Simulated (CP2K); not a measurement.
# C2H8Si (SMILES C[SiH2]C): B3LYP/6-31G(d) (spherical functions)

What is the energy change on altering one bond length of C2H8Si at B3LYP/6-31G* (spherical functions)? 

The calculation is run with CP2K 2026.2.

1 further run of the same task is left out (set aside as unsound or not needed).

**What was measured.**

From NIST CCCBDB, for the gas: dipole moment 0.75 D.

The runs below are set against these values where they give the same quantity.

## (1) The structure to begin with

C2H8Si: 11 atoms, total charge 0, spin state singlet. As SMILES, `C[SiH2]C`. Geometry: relaxed at PBE0-D4/def2-TZVP.

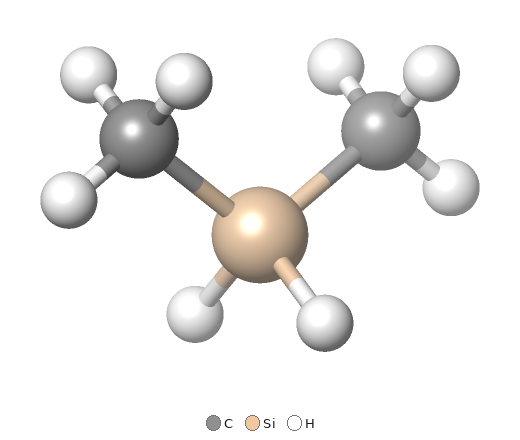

Viewed from a chosen angle; carbon grey, silicon light orange, hydrogen white.

## (2) The energy at B3LYP/6-31G(d) (spherical functions)

Input file job.inp:

```
&GLOBAL
  PROJECT_NAME job
  RUN_TYPE ENERGY
  PRINT_LEVEL MEDIUM
&END GLOBAL

&FORCE_EVAL
  METHOD QS
  &DFT
    BASIS_SET_FILE_NAME ./6_31gs.basis
    POTENTIAL_FILE_NAME POTENTIAL
    CHARGE 0
    MULTIPLICITY 1
    ! Quickstep
    &QS
      METHOD GAPW
      EPS_DEFAULT 1.0E-10
    &END QS
    &MGRID
      CUTOFF 280
      REL_CUTOFF 50
      NGRIDS 4
    &END MGRID
    &POISSON
      PERIODIC NONE
      POISSON_SOLVER MULTIPOLE
    &END POISSON
    ! SCF settings
    &SCF
      SCF_GUESS ATOMIC
      EPS_SCF 1.0E-07
      MAX_SCF 150
      ADDED_MOS 3
      &DIAGONALIZATION
        ALGORITHM STANDARD
      &END DIAGONALIZATION
      &MIXING
        METHOD DIRECT_P_MIXING
        ALPHA 0.4
      &END MIXING
    &END SCF
    &XC
      &XC_FUNCTIONAL
        &HYB_GGA_XC_B3LYP
        &END HYB_GGA_XC_B3LYP
      &END XC_FUNCTIONAL
      &HF
        FRACTION 0.2
        &SCREENING
          EPS_SCHWARZ 1.0E-10
          SCREEN_ON_INITIAL_P F
        &END SCREENING
        &INTERACTION_POTENTIAL
          POTENTIAL_TYPE COULOMB
        &END INTERACTION_POTENTIAL
        &MEMORY
          MAX_MEMORY 1050
        &END MEMORY
      &END HF
    &END XC
    &PRINT
      &MOMENTS
        PERIODIC F
        REFERENCE COM
        MAX_MOMENT 1
      &END MOMENTS
      &MO ON
        ENERGIES T
        OCCUPATION_NUMBERS T
        NDIGITS 6
        &EACH
          QS_SCF 0
        &END EACH
        ADD_LAST NUMERIC
      &END MO
      &LOWDIN ON
      &END LOWDIN
      &HIRSHFELD OFF
      &END HIRSHFELD
    &END PRINT
  &END DFT
  &SUBSYS
    ! box in angstrom
    &CELL
      ABC [angstrom] 11.1 10.2 10
      PERIODIC NONE
    &END CELL
    &COORD
      C     -1.050200     0.967200    -0.661200
      Si    -0.309200    -0.653200    -0.087600
      C      1.346600    -0.392300     0.745700
      H     -2.015800     0.806900    -1.146100
      H     -0.391700     1.464600    -1.377800
      H     -1.204900     1.644900     0.182100
      H     -0.139900    -1.564200    -1.256100
      H     -1.245100    -1.319300     0.863300
      H      2.058200     0.075200     0.060400
      H      1.772600    -1.342000     1.077400
      H      1.244800     0.255200     1.620300
    &END COORD
    &TOPOLOGY
      &CENTER_COORDINATES
      &END CENTER_COORDINATES
    &END TOPOLOGY
    &KIND C
      BASIS_SET 6-31Gs
      POTENTIAL ALL
      LEBEDEV_GRID 194
      RADIAL_GRID 100
    &END KIND
    &KIND Si
      BASIS_SET 6-31Gs
      POTENTIAL ALL
      LEBEDEV_GRID 194
      RADIAL_GRID 100
    &END KIND
    &KIND H
      BASIS_SET 6-31Gs
      POTENTIAL ALL
      LEBEDEV_GRID 194
      RADIAL_GRID 100
    &END KIND
  &END SUBSYS
&END FORCE_EVAL
```

Run with:

```
$ OMP_NUM_THREADS=1 cp2k.psmp -i job.inp -o job.out
```

What it wrote, shortened:

```text
CP2K| version string:                                       CP2K version 2026.2
[...]
 GLOBAL| Method name                                                        CP2K
[...]
 GLOBAL| Run type                                                         ENERGY
[...]
 DFT| Spin restricted Kohn-Sham (RKS) calculation                            RKS
 DFT| Multiplicity                                                             1
[...]
 DFT| Charge                                                                   0
[...]
 FUNCTIONAL| HYB_GGA_XC_B3LYP:
[...]
 QS| Method:                                                                GAPW
[...]
 QS| Density cutoff [a.u.]:                                                140.0
[...]
 QS| Relative density cutoff [a.u.]:                                        25.0
[...]
                             - Atoms:                                         11
[...]
                             - Spherical basis functions:                     62
[...]
 Number of electrons:                                                         34
[...]
     1 P_Mix/Diag. 0.40E+00    4.1     0.45911570      -370.7867061728 -3.71E+02
[...]
    13 DIIS/Diag.  0.43E-07    1.8     0.00000007      -370.5340319565 -5.68E-13
  *** SCF run converged in    13 steps ***
[...]
  Overlap energy of the core charge distribution:               0.00000497276406
  Self energy of the core charge distribution:               -195.16969215378512
  Core Hamiltonian energy:                                   -172.33307715880727
  Hartree energy:                                              62.26652708714491
  Exchange-correlation energy:                                -10.14583134997759
  Hartree-Fock Exchange energy:                                -6.71967460973707
[...]
                     Mulliken Population Analysis
 #  Atom  Element  Kind  Atomic population                           Net charge
       1     C        1          6.659221                             -0.659221
       2     Si       2         13.501819                              0.498181
       3     C        1          6.659124                             -0.659124
       4     H        3          0.830268                              0.169732
       5     H        3          0.835331                              0.164669
       6     H        3          0.835182                              0.164818
       7     H        3          1.089074                             -0.089074
       8     H        3          1.089064                             -0.089064
       9     H        3          0.835347                              0.164653
      10     H        3          0.830270                              0.169730
      11     H        3          0.835300                              0.164700
 # Total charge                             34.000000                 -0.000000
[...]
  Dipole moment [Debye]
    X=  0.3625727E+00 Y=  0.7482478E+00 Z=  0.1028480E+00  Total=      0.8378016
 ENERGY| Total FORCE_EVAL ( QS ) energy [hartree]           -370.534031956451599
[...]
```

Wall time 27 s (1 thread of Arm Neoverse V1, shared host); peak memory 0.67 GiB.

## (3) The distorted shape, same level

Input file mol.inp:

```
&GLOBAL
    PROJECT mol
    RUN_TYPE ENERGY
    PRINT_LEVEL MEDIUM
&END

&FORCE_EVAL
    METHOD QS
    &DFT
        BASIS_SET_FILE_NAME ./6_31gs.basis
        POTENTIAL_FILE_NAME POTENTIAL
        &QS
            METHOD GAPW
            EPS_DEFAULT 1.0E-10
        &END
        &MGRID
            CUTOFF 280
            REL_CUTOFF 50
            NGRIDS 4
        &END
        &POISSON
            PERIODIC NONE
            POISSON_SOLVER MULTIPOLE
        &END
        &SCF
            SCF_GUESS ATOMIC
            EPS_SCF 1.0E-07
            MAX_SCF 100
            ADDED_MOS 3
            &DIAGONALIZATION
                ALGORITHM STANDARD
            &END
            &MIXING
                METHOD DIRECT_P_MIXING
                ALPHA 0.4
            &END
        &END
        &XC
            &XC_FUNCTIONAL
                &HYB_GGA_XC_B3LYP
                &END
            &END
            &HF
                FRACTION 0.2
                &SCREENING
                    EPS_SCHWARZ 1.0E-10
                &END
                &MEMORY
                    MAX_MEMORY 1050
                &END
            &END
        &END
        &PRINT
            &MOMENTS
                PERIODIC F
                REFERENCE COM
                MAX_MOMENT 1
            &END
            &MO ON
                ENERGIES T
                OCCUPATION_NUMBERS T
                NDIGITS 6
                &EACH
                    QS_SCF 0
                &END
                ADD_LAST NUMERIC
            &END
            &LOWDIN ON
            &END
            &HIRSHFELD OFF
            &END
        &END
    &END
    &SUBSYS
        &CELL
            ABC 11.1 10.8 10
            PERIODIC NONE
        &END
        &COORD
            C      4.478600     6.055760     4.217550
            Si     5.219600     4.435360     4.791150
            C      6.875400     4.696260     5.624450
            H      3.513000     5.895460     3.732650
            H      5.137100     6.553160     3.500950
            H      4.200135     7.275640     5.735517
            H      5.388900     3.524360     3.622650
            H      4.283700     3.769260     5.742050
            H      7.587000     5.163760     4.939150
            H      7.301400     3.746560     5.956150
            H      6.773600     5.343760     6.499050
        &END
        &KIND C
            BASIS_SET 6-31Gs
            POTENTIAL ALL
            LEBEDEV_GRID 194
            RADIAL_GRID 100
        &END
        &KIND Si
            BASIS_SET 6-31Gs
            POTENTIAL ALL
            LEBEDEV_GRID 194
            RADIAL_GRID 100
        &END
        &KIND H
            BASIS_SET 6-31Gs
            POTENTIAL ALL
            LEBEDEV_GRID 194
            RADIAL_GRID 100
        &END
    &END
&END
```

Run with:

```
$ OMP_NUM_THREADS=1 cp2k.psmp -i mol.inp > mol.out 2>&1
```

What it wrote, shortened:

```text
CP2K| version string:                                       CP2K version 2026.2
[...]
 GLOBAL| Method name                                                        CP2K
[...]
 GLOBAL| Run type                                                         ENERGY
[...]
 DFT| Spin restricted Kohn-Sham (RKS) calculation                            RKS
 DFT| Multiplicity                                                             1
[...]
 DFT| Charge                                                                   0
[...]
 FUNCTIONAL| HYB_GGA_XC_B3LYP:
[...]
 QS| Method:                                                                GAPW
[...]
 QS| Density cutoff [a.u.]:                                                140.0
[...]
 QS| Relative density cutoff [a.u.]:                                        25.0
[...]
                             - Atoms:                                         11
[...]
                             - Spherical basis functions:                     62
[...]
 Number of electrons:                                                         34
[...]
     1 P_Mix/Diag. 0.40E+00    4.3     0.45845695      -370.5578260801 -3.71E+02
[...]
    15 DIIS/Diag.  0.10E-06    2.0     0.00000001      -370.4102757318 -3.41E-13
  *** SCF run converged in    15 steps ***
[...]
  Overlap energy of the core charge distribution:               0.00000415794994
  Self energy of the core charge distribution:               -195.16969215378512
  Core Hamiltonian energy:                                   -172.68115316861011
  Hartree energy:                                              62.60561240518146
  Exchange-correlation energy:                                -10.01803714325367
  Hartree-Fock Exchange energy:                                -6.68038246079323
[...]
  Dipole moment [Debye]
    X=  0.5787908E+00 Y= -0.1164771E-01 Z= -0.6348192E+00  Total=      0.8591448
 ENERGY| Total FORCE_EVAL ( QS ) energy [hartree]           -370.410275731775641
[...]
```

It took 33 s on 1 thread of Arm Neoverse V1, shared host; peak memory 0.72 GiB.

## (4) Results

At B3LYP/6-31G* (spherical functions):

```
                                                         quantity          value
                                        first shape: total energy  -370.53403 Eh
                                       first shape: dipole moment         0.84 D
                                         first shape: HOMO energy       -8.39 eV
                                         first shape: LUMO energy        1.60 eV
                                       first shape: HOMO–LUMO gap        9.99 eV
                                    distorted shape: total energy  -370.41028 Eh
                                   distorted shape: dipole moment         0.86 D
                                     distorted shape: HOMO energy       -7.62 eV
                                     distorted shape: LUMO energy       -1.88 eV
                                   distorted shape: HOMO–LUMO gap        5.74 eV
energy change with the C1–H6 bond stretched from 1.093 to 1.967 Å       3.368 eV
```

With the C1–H6 bond stretched from 1.093 to 1.967 Å the energy rises by 3.37 eV (78 kcal/mol). The first shape isn't relaxed at this level, so the change isn't measured from a minimum. A restricted reference can't describe the breaking bond well at this length. Experiment gives 0.75 D for the dipole moment (NIST CCCBDB), so the computed value is 0.09 D (12 %) too high.
